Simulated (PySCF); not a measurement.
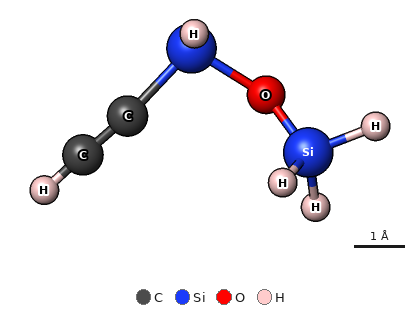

**Figure 1.** The input geometry (ball-and-stick view, seen at a tilt). Bond lengths as drawn: C–C 1.21 Å, C–H 1.06 Å, C–Si 1.87 Å, H–Si 1.48 to 1.51 Å and O–Si 1.56 to 1.77 Å.

Run report: C$_{2}$H$_{5}$OSi$_{2}$ (charge −1), excited-state calculation

C$_{2}$H$_{5}$OSi$_{2}$, charge −1, SMILES C#C[SiH-]O[SiH3], computed with TDDFT (SVWN5)/def2-SVP, RKS (PySCF 2.14.0).

The geometry comes from this level: GFN2-xTB.

Output
```
PySCF version 2.14.0

[INPUT] num. atoms = 10
[INPUT] num. electrons = 54
[INPUT] charge = -1
[INPUT] spin (= nelec alpha-beta = 2S) = 0
[INPUT] symmetry False subgroup None
[INPUT] Mole.unit = angstrom
[INPUT] Symbol           X                Y                Z      unit          X                Y                Z       unit  Magmom
[INPUT]  1 C     -2.596380000000   0.371700000000   1.034390000000 AA   -4.906447115298   0.702411200501   1.954713805989 Bohr   0.0
[INPUT]  2 C     -1.482140000000  -0.079250000000   1.154000000000 AA   -2.800838678263  -0.149760795372   2.180743947748 Bohr   0.0
[INPUT]  3 Si     0.265840000000  -0.479090000000   1.691090000000 AA    0.502364792954  -0.905348889018   3.195696951991 Bohr   0.0
[INPUT]  4 O      1.211670000000   0.203450000000   0.361700000000 AA    2.289724453352   0.384464780043   0.683513939255 Bohr   0.0
[INPUT]  5 Si     1.397320000000   0.261490000000  -1.187770000000 AA    2.640552108377   0.494144484313  -2.244559998975 Bohr   0.0
[INPUT]  6 H     -3.581220000000   0.732590000000   0.883350000000 AA   -6.767524991815   1.384394461595   1.669289572135 Bohr   0.0
[INPUT]  7 H      0.285540000000  -1.917660000000   1.234980000000 AA    0.539592397608  -3.623852200033   2.333773969315 Bohr   0.0
[INPUT]  8 H      0.541530000000  -0.631520000000  -1.994330000000 AA    1.023343388236  -1.193399842185  -3.768737502004 Bohr   0.0
[INPUT]  9 H      2.800550000000  -0.101340000000  -1.506000000000 AA    5.292272498151  -0.191504845463  -2.845927543595 Bohr   0.0
[INPUT] 10 H      1.157280000000   1.639620000000  -1.671420000000 AA    2.186942249437   3.098432748359  -3.158526039121 Bohr   0.0

nuclear repulsion = 245.923371254144
number of shells = 49
number of NR pGTOs = 179
number of NR cGTOs = 103
basis = def2-svp
ecp = {}

******** <class 'pyscf.dft.rks.RKS'> ********
method = RKS
initial guess = minao
damping factor = 0
level_shift factor = 0
DIIS = <class 'pyscf.scf.diis.CDIIS'>
diis_start_cycle = 1
diis_space = 8
diis_damp = 0
SCF conv_tol = 1e-10
SCF conv_tol_grad = None
SCF max_cycles = 50
direct_scf = True
direct_scf_tol = 1e-13
XC library pyscf.dft.libxc version 7.0.0
    S. Lehtola, C. Steigemann, M. J.T. Oliveira, and M. A.L. Marques.,  SoftwareX 7, 1–5 (2018)
XC functionals = svwn
    P. A. M. Dirac.,  Math. Proc. Cambridge Philos. Soc. 26, 376 (1930)
    F. Bloch.,  Z. Phys. 57, 545 (1929)
    S. H. Vosko, L. Wilk, and M. Nusair.,  Can. J. Phys. 58, 1200 (1980)
radial grids:
    Treutler-Ahlrichs [JCP 102, 346 (1995); DOI:10.1063/1.469408] (M4) radial grids

becke partition: Becke, JCP 88, 2547 (1988); DOI:10.1063/1.454033
pruning grids: <function nwchem_prune>
grids dens level: 2
symmetrized grids: False
atomic radii adjust function: <function treutler_atomic_radii_adjust>
small_rho_cutoff = 0
Set gradient conv threshold to 1e-05
Initial guess from minao.
tot grids = 84336
init E= -729.736151884237
  HOMO = -0.215776291595224  LUMO = -0.106845149443764  gap/eV = 2.96417
cycle= 1 E= -729.318899137218  delta_E= 0.417  |g|= 0.972  |ddm|= 3.39
  HOMO = 0.12859132672755  LUMO = 0.18619493792114  gap/eV = 1.56747
cycle= 2 E= -727.72648140041  delta_E= 1.59  |g|= 2.77  |ddm|= 5.38
  HOMO = 0.0341327356295911  LUMO = 0.142002034811592  gap/eV = 2.93527
cycle= 3 E= -729.500504540336  delta_E= -1.77  |g|= 0.334  |ddm|= 4.74
  HOMO = 0.0349601404250213  LUMO = 0.120376220338285  gap/eV = 2.32429
cycle= 4 E= -729.512150804852  delta_E= -0.0116  |g|= 0.265  |ddm|= 0.784
  HOMO = 0.0257168099819887  LUMO = 0.129748978493391  gap/eV = 2.83086
cycle= 5 E= -729.531000283349  delta_E= -0.0188  |g|= 0.13  |ddm|= 0.482
  HOMO = 0.0296610486643574  LUMO = 0.131279064199285  gap/eV = 2.76517
cycle= 6 E= -729.535343714743  delta_E= -0.00434  |g|= 0.0383  |ddm|= 0.142
  HOMO = 0.0314645517535217  LUMO = 0.130762153549994  gap/eV = 2.70203
cycle= 7 E= -729.535803202185  delta_E= -0.000459  |g|= 0.00711  |ddm|= 0.0691
  HOMO = 0.0307581960219241  LUMO = 0.130615050425832  gap/eV = 2.71724
cycle= 8 E= -729.53582526351  delta_E= -2.21e-05  |g|= 0.00158  |ddm|= 0.0204
  HOMO = 0.0306918162589946  LUMO = 0.130568846225696  gap/eV = 2.71779
cycle= 9 E= -729.535826259736  delta_E= -9.96e-07  |g|= 0.000377  |ddm|= 0.0047
  HOMO = 0.0307188283398161  LUMO = 0.130578059269635  gap/eV = 2.71731
cycle= 10 E= -729.535826308488  delta_E= -4.88e-08  |g|= 0.000118  |ddm|= 0.00102
  HOMO = 0.0307062961990554  LUMO = 0.13057309910357  gap/eV = 2.71751
cycle= 11 E= -729.535826313606  delta_E= -5.12e-09  |g|= 2.67e-05  |ddm|= 0.000331
  HOMO = 0.0307098671894352  LUMO = 0.130574783576222  gap/eV = 2.71746
cycle= 12 E= -729.535826313862  delta_E= -2.56e-10  |g|= 4.88e-06  |ddm|= 7.07e-05
  HOMO = 0.0307099773046402  LUMO = 0.130575153801729  gap/eV = 2.71747
cycle= 13 E= -729.535826313867  delta_E= -5.34e-12  |g|= 2.07e-06  |ddm|= 1.07e-05
  HOMO = 0.0307098727535084  LUMO = 0.130574782045448  gap/eV = 2.71746
```

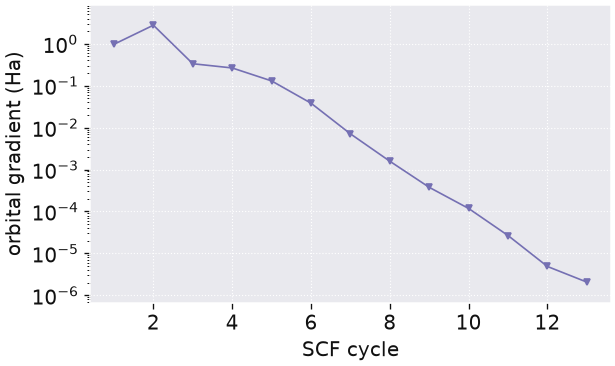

**Figure 2.** Convergence of the self-consistent field: orbital gradient against the SCF cycle. The residual comes down, with one marked jump up, by a factor of about 3, at step 2.

```
Extra cycle  E= -729.535826313868  delta_E= -6.82e-13  |g|= 2.98e-06  |ddm|= 7.35e-06
converged SCF energy = -729.535826313868
total energy: -729.53582631 hartree

******** <class 'pyscf.tdscf.rks.CasidaTDDFT'> for <class 'pyscf.dft.rks.RKS'> ********
nstates = 3 singlet
deg_eia_thresh = 1.000e-03
wfnsym = None
conv_tol = 1e-05
eigh lindep = 1e-12
eigh level_shift = 0
eigh max_cycle = 100

Excitation energies (eV)
[2.90495635 3.81888006 4.45332566]

** Singlet excitation energies and oscillator strengths **
      27 -> 28        0.70162
      27 -> 29        0.57709
      27 -> 30        0.40406
      27 -> 29       -0.34971
      27 -> 30        0.50949
      27 -> 31        0.16667
      27 -> 32       -0.19614
      27 -> 33        0.15104
      27 -> 35        0.10229

** Transition electric dipole moments (AU) **
state          X           Y           Z        Dip. S.      Osc.
  1         0.3417      0.2147     -0.2319      0.2166      0.0154
  2         0.1793     -0.0867     -0.0131      0.0398      0.0037
  3        -0.7673      0.4098     -0.2282      0.8087      0.0882

** Transition velocity dipole moments (imaginary part, AU) **
state          X           Y           Z        Dip. S.      Osc.
  1         0.0342      0.0145     -0.0310      0.0023      0.0146
  2         0.0138     -0.0126      0.0018      0.0004      0.0017
  3        -0.1115      0.0691     -0.0394      0.0188      0.0764

** Transition magnetic dipole moments (imaginary part, AU) **
state          X           Y           Z
  1         0.7395     -0.6968      0.0689
  2        -0.2003      0.0727     -0.0806
  3         0.3221      0.4775      0.2077
state   eV      nm      f
  1    2.9050    426.8   0.01542
  2    3.8189    324.7   0.00373
  3    4.4533    278.4   0.08824
```

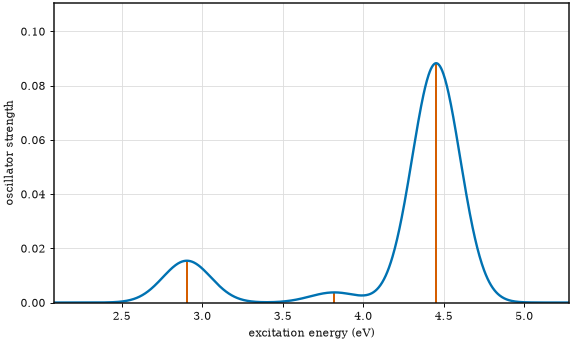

**Figure 3.** Computed excitations as sticks (degenerate states added up, dark ones marked on the axis), with a Gaussian envelope of 0.35 eV full width at half maximum, scaled to the tallest. Of the 3 states the lowest lies at 2.90 eV (f = 0.015); the strongest line is at 4.45 eV, or 278 nm (f = 0.088).

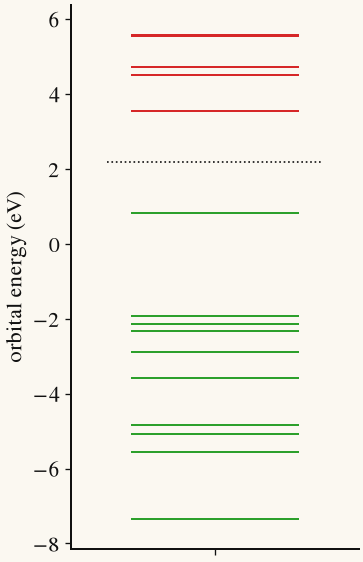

**Figure 4.** Orbital energies near the frontier; the dotted line parts filled from empty levels, and levels within 0.02 eV of each other stand side by side. Highest filled 0.84 eV, lowest empty 3.55 eV, 2.71 eV apart.

The run was set up as follows.

Input (job.py)
```python
from pyscf import gto, dft, tdscf

molecule = gto.Mole()
molecule.atom = '''
C     -2.596380     0.371700     1.034390
C     -1.482140    -0.079250     1.154000
Si     0.265840    -0.479090     1.691090
O      1.211670     0.203450     0.361700
Si     1.397320     0.261490    -1.187770
H     -3.581220     0.732590     0.883350
H      0.285540    -1.917660     1.234980
H      0.541530    -0.631520    -1.994330
H      2.800550    -0.101340    -1.506000
H      1.157280     1.639620    -1.671420
'''
molecule.basis = 'def2-svp'
molecule.spin = 0
molecule.verbose = 4
molecule.charge = -1
molecule.max_memory = 1860
molecule.build()

ks = dft.RKS(molecule)
ks.xc = 'svwn'
ks.grids.level = 2
ks.conv_tol = 1e-10
ks.kernel()
if not ks.converged:
    ks = ks.newton().run(ks.mo_coeff, ks.mo_occ)

e_tot = ks.e_tot
print(f'total energy: {e_tot:.8f} hartree')

td = tdscf.TDDFT(ks)
td.nstates = 3
td.kernel()
td.analyze()
roots = td.e * 27.211386
osc = td.oscillator_strength()
print('state   eV      nm      f')
for i, (w, f) in enumerate(zip(roots, osc), 1):
    print('%3d %9.4f %8.1f %9.5f' % (i, w, 1239.842 / w, f))
```

Launched with:
```bash
OMP_NUM_THREADS=1 python job.py
```

Key numbers

- outcome: converged
- total energy: −729.535826 hartree
- basis functions: 103
- HOMO: 0.84 eV
- LUMO: 3.55 eV
- lowest excitation: 2.90 eV
- hardware: 1 thread of Arm Neoverse V2, 24 GiB of memory available, shared host
- wall time: 48 s
- peak memory: 0.35 GiB

Remarks

Also noted for this run: dipole of an ion depends on the origin.
